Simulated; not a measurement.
# The band structure of Se

Se in the trigonal space group R3̄, with a = 11.362 Å and c = 4.429 Å. These bands were calculated with the PBE functional (a plane-wave cutoff of 420 eV and 6 × 6 × 6 k-points). Dots are the computed points. Zero is the top of the valence band.

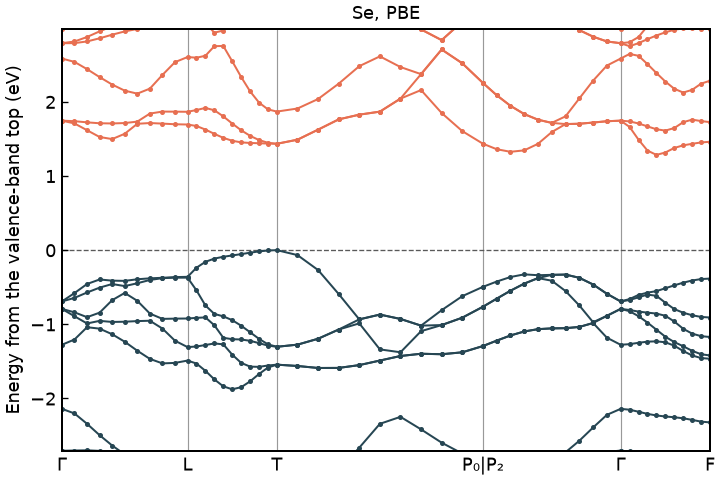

**Where on the path does the valence band peak?** At T.

**Where does the lowest empty state lie?** Between Γ and F (about 40 % of the way from Γ).

**Is the gap on this path direct, and how large is it?** Indirect, 1.28 eV; the smallest vertical gap is 1.43 eV.

PBE as a rule gives too small a gap, so the measured one is probably larger. Spin–orbit coupling isn't included.

The underlying crystal structure is not the ambient form of Se, or its cell was measured under non-ambient conditions.

Measured cost: 4.1 s on 1 × NVIDIA H100 80GB HBM3 (shared by up to 3 runs) with 3 threads of AMD EPYC 7R13 (Zen 3), shared host (SCF and bands, PBE, Se, 6 atoms, k-mesh 6×6×6, cutoff 420 eV).
